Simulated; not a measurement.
## Single-point calculation, with input and output: GdCdPd (part 1 of 2)

The run: single-point calculation of GdCdPd (9 atoms in the cell). Method and program: DFT PBE, scalar-relativistic, plane waves, PAW, spin-polarised.

The structure derives from an entry of the Crystallography Open Database. Figures and captions count atoms from 1; the log counts them from 0 in places.

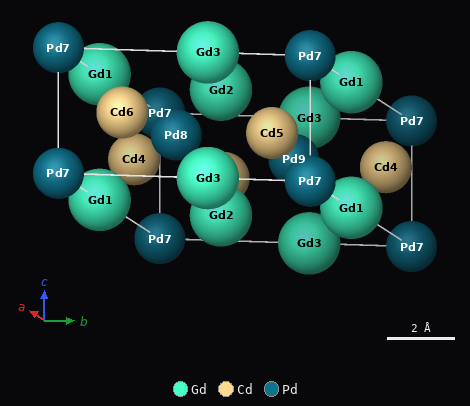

Figure 1. The input geometry (spheres-only view of the cell of the calculation, seen at an oblique angle; atoms are numbered from 1 in the order of the input). An atom can appear more than once, as a periodic image.

**Results in brief**

```tsv
quantity	value
outcome	converged
space group (tolerance 0.01 Å)	P-62m (189)
electrons treated	168
free energy	−73684.6734 eV
Fermi energy	15.601 eV
gap on the k-point mesh	none (metallic)
net moment of the cell	21.71 μB
integrated absolute moment	21.78 μB
pressure	2.36 GPa
largest force (length of the vector)	0.084 eV/Å
hardware	8 threads of Intel Xeon @ 2.50GHz (Skylake/Cascade Lake), 64 GiB of memory available, shared host
wall time	12 s (CPU time 86 s)
peak memory	1.3 GiB
```

**Notes**

The electronic state found may not be the lowest one.

**Input**
```yaml
crystal:
  lattice:
    - [7.6071872, 0.0, 0.0]
    - [-3.8035936, 6.58801737, 0.0]
    - [0.0, 0.0, 3.93081586]
  atoms:
    - { symbol: Gd, position: [0.59347, 0.0, 0.0], spin: 7.0 }
    - { symbol: Gd, position: [0.40653, 0.40653, 0.0], spin: 7.0 }
    - { symbol: Gd, position: [0.0, 0.59347, 0.0], spin: 7.0 }
    - { symbol: Cd, position: [0.25365, 0.0, 0.5] }
    - { symbol: Cd, position: [0.74635, 0.74635, 0.5] }
    - { symbol: Cd, position: [0.0, 0.25365, 0.5] }
    - { symbol: Pd, position: [0.0, 0.0, 0.0] }
    - { symbol: Pd, position: [0.6666666667, 0.3333333333, 0.5] }
    - { symbol: Pd, position: [0.3333333333, 0.6666666667, 0.5] }
basis:
  ecutwfc: 420
kpoints:
  mp_grid: { grid: [3, 3, 4] }
hamiltonian:
  xc: pbe
scf:
  occupations: { method: gaussian, width: 0.1 }
  lower_state_search: "off"
output:
  forces: true
  stress: true
  eigenvalues: true
  populations: true
  hubbard: { sites: [{ species: Gd, l: f }] }
magnetization:
  spin_polarized: true
```

Run as:
```bash
dft run input.yaml --threads 8 --pin off --max-ram 14336MiB --backend cpu --events-out ev --progress --plain --runs-dir out
```

**Log**
```
Gd: projections on atomic orbitals take those of the free atom [Kr 4d10] 4f7 5s2 5p6 5d1 6s2, of charge +0.00 (hamiltonian.pseudopotentials.projection_atoms); the dataset's partial waves leave at most 2.5e-4 of an orbital's norm unspanned inside its sphere
Engine: dft, x86_64-unknown-linux-gnu
Pseudopotentials: kind: paw
Pseudopotential: Gd, paw, valence charge 18, recommended cutoff 420 eV (normal), Gd.paw
Pseudopotential: Cd, paw, valence charge 20, recommended cutoff 420 eV (normal), Cd.paw
Pseudopotential: Pd, paw, valence charge 18, recommended cutoff 420 eV (normal), Pd.paw
Functional definition: PBE
  parameter kappa = 0.804
  parameter beta = 0.06672455060314922
  exchange = pbe_x(kappa = kappa, mu = beta*pi^2/3)
  correlation = pbe_c(beta = beta)
Crystal: 9 atoms, lattice volume = 196.998 Å³
Basis set: ecut = 420 eV, 3883 PW (Γ), exchange–correlation on 108×108×54 points (8 copies of the dense FFT grid, shifted against one another)
Bands: 114, of which v1, the nominal top of the filled ones, is band 84 counted from 1 (83 counted from 0)
Symmetry: 12 space group operations
Space group: P-62m (ITA 189), of the structure as read, at distance tolerance 5.8e-5 Å
Magnetic group: BNS 189.221 (UNI 1451), of the structure as read, at distance tolerance 5.8e-5 Å
k-points: 9 of 36 (time reversal used)
Non-local potential: Gd, projectors of the file, l = 0: 3, l = 1: 2, l = 2: 2, l = 3: 3
Non-local potential: Cd, projectors of the file, l = 0: 3, l = 1: 2, l = 2: 2, l = 3: 1
Non-local potential: Pd, projectors of the file, l = 0: 2, l = 1: 2, l = 2: 2, l = 3: 1
PAW form: soft (Blöchl's): semilocal exchange-correlation on the pseudo side does not see the compensation charge
PAW one-centre angular grid: Gd, 590 points (default); XC on 64 Gauss nodes
PAW one-centre angular grid: Cd, 590 points (default); XC on 64 Gauss nodes
PAW one-centre angular grid: Pd, 590 points (default); XC on 64 Gauss nodes
Initial density: superposition of atomic densities (chi_scale 0.1, normalization cell, long waves kept (reshape's long-wave potential 0.02 eV rms))
Starting moments: Σ|m| = 21 μB on 3 of 9 sites
Initial wavefunctions: pseudopotential atomic-orbital guess
Functional: x = pbe(κ = 0.804, μ = 0.2195149727645171), c = pbe(β = 0.06672455060314922)
SCF iter   1: F=—  HF=-73805.923651 eV  |F-HF|=—  |Δ(HF+E_count)|=         —  Δρ=6.33e-1 (↑3.15e-1 ↓6.33e-1)  dr2=2.62e3  dr2_m=7.41e1  M=6.143 μB ∫|m|=6.168 μB  β_m=0.02  ethr=3.10e-3  ⟨swp⟩=5.6  Hψ=6711  notcnv=0  defer=6
Mixer restart at iter 1: flushing history
preconditioner: auto → Kerker (q_TF=auto, 2.657 Å⁻¹)  [metal: Δε(μ)=0.026 eV  Ē_g=10.917 eV  σ=0.100 eV  W_gap=0.14  n_scr=68 (ndim 8)  ℏωp=28.2 eV  f_vac=0.000  D(μ)=12.32/eV (n_scr^D=130)]
spin=Collinear: Kerker preconditioning applied to the charge; magnetization (m = ρ↑ − ρ↓) channel mixes plain (no charge-response kernel on spin).
SCF iter   2: F=—  HF=-73753.451320 eV  |F-HF|=—  |Δ(HF+E_count)|=    5.25e1  Δρ=5.92e-1 (↑2.98e-1 ↓5.92e-1)  dr2=2.33e3  dr2_m=6.60e1  M=5.357 μB ∫|m|=5.389 μB  β_m=0.03  ethr=3.10e-3  ⟨swp⟩=2.9  Hψ=4038  notcnv=0  defer=294
Mixer restart at iter 2: flushing history
SCF iter   3: F=—  HF=-73712.346000 eV  |F-HF|=—  |Δ(HF+E_count)|=    4.11e1  Δρ=2.88e-1 (↑2.59e-1 ↓2.88e-1)  dr2=1.08e3  dr2_m=6.99e0  M=11.238 μB ∫|m|=12.931 μB  β_m=0.05  ethr=3.10e-3  ⟨swp⟩=3.0  Hψ=3344  notcnv=0  defer=298
Mixer restart at iter 3: flushing history
SCF iter   4: F=—  HF=-73695.687470 eV  |F-HF|=—  |Δ(HF+E_count)|=    1.67e1  Δρ=2.40e-1 (↑1.74e-1 ↓2.40e-1)  dr2=1.41e2  dr2_m=5.95e1  M=22.633 μB ∫|m|=23.692 μB  β_m=0.14  ethr=3.10e-3  ⟨swp⟩=3.6  Hψ=3350  notcnv=0  defer=276
Mixer restart at iter 4: flushing history
SCF iter   5: F=—  HF=-73690.785540 eV  |F-HF|=—  |Δ(HF+E_count)|=    4.90e0  Δρ=2.12e-1 (↑1.51e-1 ↓2.12e-1)  dr2=1.04e2  dr2_m=4.64e1  M=22.678 μB ∫|m|=23.503 μB  β_m=0.22  ethr=3.10e-3  ⟨swp⟩=3.1  Hψ=2780  notcnv=0  defer=228
Mixer restart at iter 5: flushing history
SCF iter   6: F=—  HF=-73684.765386 eV  |F-HF|=—  |Δ(HF+E_count)|=    6.02e0  Δρ=1.73e-1 (↑1.18e-1 ↓1.73e-1)  dr2=6.00e1  dr2_m=3.05e1  M=22.875 μB ∫|m|=23.398 μB  β_m=0.36  ethr=3.10e-3  ⟨swp⟩=2.5  Hψ=2775  notcnv=0  defer=228
Mixer restart at iter 6: flushing history
SCF iter   7: F=—  HF=-73678.406384 eV  |F-HF|=—  |Δ(HF+E_count)|=    6.36e0  Δρ=1.18e-1 (↑7.73e-2 ↓1.18e-1)  dr2=2.91e1  dr2_m=1.38e1  M=22.615 μB ∫|m|=22.941 μB  β_m=0.66  ethr=3.10e-3  ⟨swp⟩=2.6  Hψ=3896  notcnv=0  defer=236
Mixer restart at iter 7: flushing history
SCF iter   8: F=—  HF=-73673.500309 eV  |F-HF|=—  |Δ(HF+E_count)|=    4.91e0  Δρ=3.50e-2 (↑3.01e-2 ↓3.50e-2)  dr2=1.08e1  dr2_m=8.78e-1  M=20.981 μB ∫|m|=21.256 μB  β_m=0.30  ethr=3.10e-3  ⟨swp⟩=2.9  Hψ=3403  notcnv=0  defer=236
Mixer restart at iter 8: flushing history
spin-set hold released at iteration 8 (site moments contracting): the magnetisation degrees of freedom join the quasi-Newton model from the next iteration; the mixer history was flushed
SCF iter   9: F=—  HF=-73678.821182 eV  |F-HF|=—  |Δ(HF+E_count)|=    5.32e0  Δρ=5.12e-2 (↑2.00e-2 ↓5.12e-2)  dr2=3.00e0  dr2_m=1.88e0  M=22.311 μB ∫|m|=22.474 μB  β_m=0.65  ethr=3.10e-3  ⟨swp⟩=2.3  Hψ=3159  notcnv=0  defer=224
SCF iter  10: F=—  HF=-73689.078080 eV  |F-HF|=—  |Δ(HF+E_count)|=    1.03e1  Δρ=1.86e-1 (↑2.86e-2 ↓1.86e-1)  dr2=9.54e1  dr2_m=1.33e1  M=16.261 μB ∫|m|=16.323 μB  β_m=0.39  ethr=1.78e-3  ⟨swp⟩=3.6  Hψ=4172  notcnv=0  defer=224  recentre
SCF iter  11: F=—  HF=-73684.934543 eV  |F-HF|=—  |Δ(HF+E_count)|=    4.14e0  Δρ=3.57e-2 (↑4.80e-3 ↓3.57e-2)  dr2=2.16e0  dr2_m=5.72e-1  M=22.287 μB ∫|m|=22.441 μB  β_m=0.41  ethr=1.78e-3  ⟨swp⟩=3.5  Hψ=4200  notcnv=0  defer=250
SCF iter  12: F=—  HF=-73685.049811 eV  |F-HF|=—  |Δ(HF+E_count)|=   1.15e-1  Δρ=2.54e-2 (↑3.26e-3 ↓2.54e-2)  dr2=1.48e0  dr2_m=2.43e-1  M=22.142 μB ∫|m|=22.275 μB  β_m=0.70  ethr=1.29e-3  ⟨swp⟩=2.4  Hψ=2990  notcnv=0  defer=233
SCF iter  13: F=—  HF=-73684.735232 eV  |F-HF|=—  |Δ(HF+E_count)|=   3.15e-1  Δρ=1.02e-2 (↑3.07e-3 ↓1.02e-2)  dr2=3.33e-1  dr2_m=5.26e-2  M=21.889 μB ∫|m|=21.984 μB  β_m=0.67  ethr=8.84e-4  ⟨swp⟩=2.8  Hψ=3263  notcnv=0  defer=233
SCF iter  14: F=—  HF=-73684.725884 eV  |F-HF|=—  |Δ(HF+E_count)|=   9.35e-3  Δρ=9.47e-3 (↑1.39e-3 ↓9.47e-3)  dr2=2.33e-1  dr2_m=4.03e-2  M=21.894 μB ∫|m|=21.991 μB  β_m=0.58  ethr=1.98e-4  ⟨swp⟩=1.6  Hψ=2044  notcnv=0  defer=233
SCF iter  15: F=—  HF=-73684.698924 eV  |F-HF|=—  |Δ(HF+E_count)|=   2.70e-2  Δρ=7.36e-3 (↑6.70e-4 ↓7.36e-3)  dr2=1.21e-1  dr2_m=2.46e-2  M=21.868 μB ∫|m|=21.958 μB  β_m=0.46  ethr=1.39e-4  ⟨swp⟩=1.5  Hψ=2013  notcnv=0  defer=233
SCF iter  16: F=—  HF=-73684.673784 eV  |F-HF|=—  |Δ(HF+E_count)|=   2.51e-2  Δρ=1.30e-3 (↑2.09e-4 ↓1.30e-3)  dr2=3.67e-3  dr2_m=9.03e-4  M=21.748 μB ∫|m|=21.825 μB  β_m=0.73  ethr=7.18e-5  ⟨swp⟩=2.0  Hψ=2669  notcnv=0  defer=233
SCF iter  17: F=—  HF=-73684.673413 eV  |F-HF|=—  |Δ(HF+E_count)|=   3.71e-4  Δρ=4.88e-4 (↑1.18e-4 ↓4.88e-4)  dr2=4.66e-4  dr2_m=1.07e-4  M=21.703 μB ∫|m|=21.775 μB  β_m=0.86  ethr=2.18e-6  ⟨swp⟩=2.2  Hψ=3037  notcnv=0  defer=233
SCF iter  18: F=—  HF=-73684.673345 eV  |F-HF|=—  |Δ(HF+E_count)|=   6.82e-5  Δρ=2.30e-4 (↑3.80e-5 ↓2.30e-4)  dr2=1.25e-4  dr2_m=2.76e-5  M=21.715 μB ∫|m|=21.786 μB  β_m=0.88  ethr=2.78e-7  ⟨swp⟩=2.0  Hψ=2974  notcnv=0  defer=233
SCF iter  19: F=—  HF=-73684.673345 eV  |F-HF|=—  |Δ(HF+E_count)|=   2.13e-7  Δρ=1.38e-4 (↑2.05e-5 ↓1.38e-4)  dr2=5.51e-5  dr2_m=7.64e-6  M=21.713 μB ∫|m|=21.784 μB  β_m=0.80  ethr=7.45e-8  ⟨swp⟩=1.4  Hψ=1901  notcnv=0  defer=233
SCF iter  20: F=—  HF=-73684.673413 eV  |F-HF|=—  |Δ(HF+E_count)|=   6.86e-5  Δρ=2.87e-5 (↑7.23e-6 ↓2.87e-5)  dr2=1.86e-6  dr2_m=4.10e-7  M=21.709 μB ∫|m|=21.779 μB  β_m=0.77  ethr=3.28e-8  ⟨swp⟩=2.0  Hψ=2761  notcnv=0  defer=233
SCF iter  21: F=—  HF=-73684.673413 eV  |F-HF|=—  |Δ(HF+E_count)|=   2.47e-7  Δρ=1.05e-5 (↑3.32e-6 ↓1.05e-5)  dr2=3.03e-7  dr2_m=4.73e-8  M=21.709 μB ∫|m|=21.779 μB  β_m=0.83  ethr=1.11e-9  ⟨swp⟩=2.1  Hψ=2657  notcnv=0  defer=233
iter 22 met the thresholds in force, and the SCF goes on: an eigenvalue changes by 0.72 meV, over its tolerance of 0.50 meV (output.eigenvalues, Limitations)
SCF iter  22: F=-73684.673413 eV  HF=-73684.673413 eV  |F-HF|=3.46e-8  |Δ(HF+E_count)|=   3.33e-8  Δρ=2.67e-6 (↑1.29e-6 ↓2.67e-6)  dr2=3.45e-8  dr2_m=3.53e-9  M=21.710 μB ∫|m|=21.779 μB  β_m=0.88  ethr=5.95e-11  ⟨swp⟩=12.1  Hψ=9756  notcnv=0
SCF iter  23: F=-73684.673413 eV  HF=-73684.673413 eV  |F-HF|=1.86e-9  |Δ(HF+E_count)|=   3.43e-9  Δρ=7.72e-7 (↑4.24e-7 ↓7.72e-7)  dr2=2.78e-9  dr2_m=2.50e-10  M=21.709 μB ∫|m|=21.779 μB  ethr=2.05e-11  ⟨swp⟩=2.0  Hψ=5113  notcnv=0
SCF 1 converged in 23 iterations: F = -73684.673413 eV  dr2 = 2.78e-9
  greatest PAW one-centre occupation: 1.000 electrons in one spin orbital (limit 2), on the Cd atom at site 5 (counted from 0), in its partial waves of l = 0
```

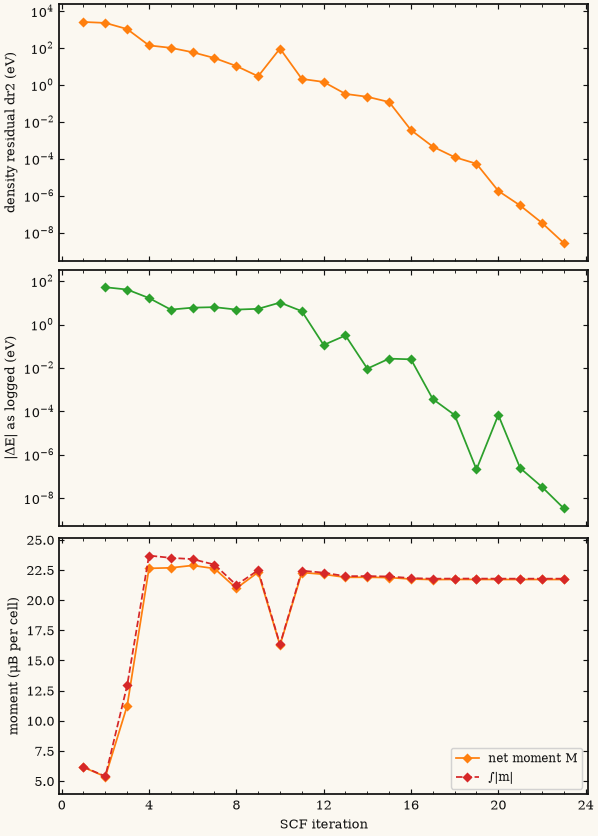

Figure 2. Convergence of the self-consistent field: density residual dr2, size of the energy change and magnetic moment against the SCF iteration. The residual comes down, with one marked jump up, by a factor of about 30, at step 10. The net moment goes from 6.1 to 21.7 μB per cell.

```
SCF converged after 23 iterations
an eigenvalue changed by more than its tolerance at an iteration that met the thresholds in force, so the SCF went on 1 time: the last check found none over its tolerance
Magnetization: 21.7095 μB (94.8547 up, 73.1453 down)
Absolute magnetization: 21.7825 μB (∫|ρ↑−ρ↓|, with the PAW one-centre terms)
Spin contamination: 0.0668 ħ² per cell (⟨S²⟩ above its minimum at these occupations)
Per-site moments (μB) at R_I (Å): [(6.995263353703342, 1.25055231210469), (6.995263353703345, 1.2505523121046902), (6.995263353703338, 1.25055231210469), (0.005753935689431993, 1.136139265490239), (0.0057539356894304, 1.1361392654902391), (0.005753935689430117, 1.136139265490239), (0.025173814705424444, 1.136139265490239), (-0.001280210329807604, 1.1908634237323954), (-0.0012802103298074148, 1.1908634237323956)]
Free energy (F): -73684.673413 eV
Harris-Foulkes:  -73684.673413 eV  (|F-HF|=1.86e-9)
Internal energy: -73684.635684 eV  (E = F + TS)
E sigma→0 (E₀):  -73684.654548 eV
Entropy (-TS):   -0.037729 eV (-4.192 meV/atom)
Fermi energy:    15.600758 eV
--- Per-component energies (eV) ---
  E_band       = -1684.986116
  E_kinetic    = 4271.233508
  E_local      = -21244.612675  (includes V_loc(G=0)·N_el)
  E_nonlocal   = 1614.494330
  E_hartree    = 9328.428913
  E_xc         = -1742.004939
  E_vxc        = -2066.521509  (∫ρ·V_xc dr)
  E_paw        = -42845.753309  (= ΣΔE_a)
  E_vpaw       = -2916.437033  (= ΣTr[D̂ρ^β])
  E_aug_tail   = 0.000647  (compensation charges beyond the density's cutoff)
  E_ewald      = -23066.422159
  E_smearing   = -0.037729  (= −TS)
  E_closure    = -0.000000  (closes the sum)
  Σ components = -73684.673413   (vs F -73684.673413, Δ=0.00e0)
```
